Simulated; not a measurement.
# Relaxation around Ge on the Si site in SiC

Ge on the Si site in SiC, a crystal with space group P6₃mc: neutral, in a supercell of 108 atoms. The atoms were relaxed with r²SCAN.

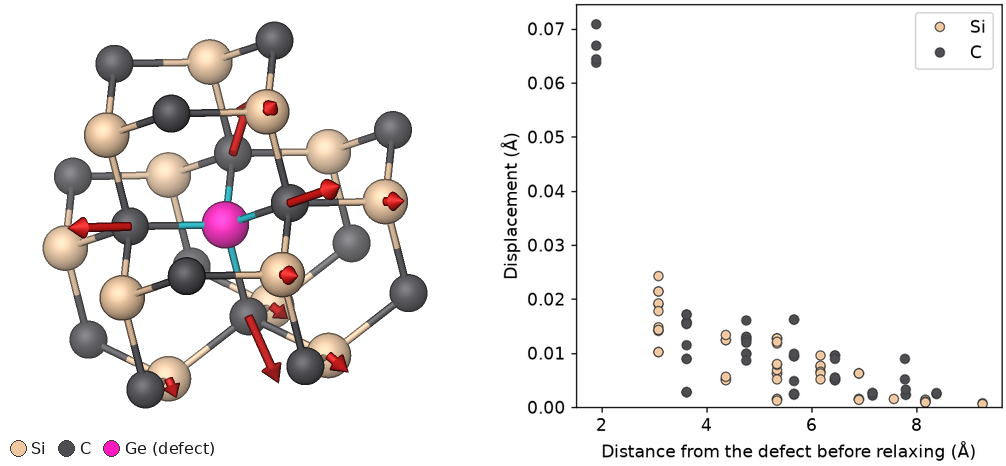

Left: the surroundings of the defect before relaxing, with arrows 21 times as long as the displacements. Right: how far each other atom moves.

The nearest neighbours of the Ge atom are four C. Their distance from it grows from 1.89 to 1.95 Å on average. The largest displacement of another atom is 0.07 Å; beyond 4.6 Å, half the shortest distance between a defect and its periodic image, no atom moves by more than 0.02 Å.

The run (relaxation of atoms, r2SCAN, Si53GeC54, 108 atoms, k-mesh 1×1×1, cutoff 500 eV) took 3.2 min on 4 threads of Arm Neoverse V1, shared host.
